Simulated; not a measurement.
# Spinning sidebands of ³¹P in LiFePO₄

LiFePO₄ (space group Pna2₁, No. 33). Each Fe ion has spin 2; the little of its spin density that sits at the other nuclei shifts their NMR lines. That density was computed with PBEsol (U = 4 eV on Fe), relaxed atoms and all moments parallel, and scaled down to the polarisation that a field gives above the ordering temperature, as S(S + 1)/(T − θ), with θ set to zero, which leaves the size of the shifts rough. The spread of the sidebands comes from the dipole fields of the ions. The spectra are drawn for 7.05 T (121.6 MHz) and 320 K, with lines of a set width; real ones are often much broader and then run together.

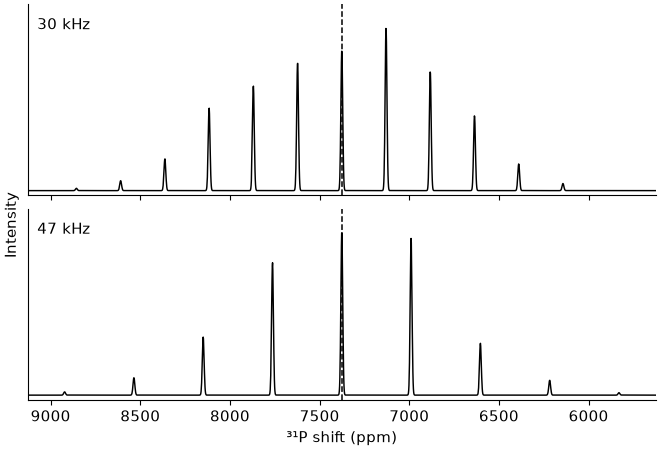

The isotropic line stands at 7376 ppm (dashed) in both spectra. All others are sidebands, 247 ppm apart at 30 kHz and 386 ppm at 47 kHz, so they move when the rate changes and give themselves away. At 30 kHz a sideband is even stronger than the isotropic line. Orbital shifts and those from an anisotropic g aren't included. The moment is taken as spin alone, though Fe in this state can carry an orbital part. NMR of LiFePO₄ has been measured on another structure (Pnma).

The run (SCF and fields at the nuclei, PBEsol+U, spin-polarised, LiFePO4, 28 atoms, k-mesh 3×4×5, cutoff 420 eV) took 50 s on 8 threads of Intel Xeon Platinum 8488C (Sapphire Rapids), shared host.
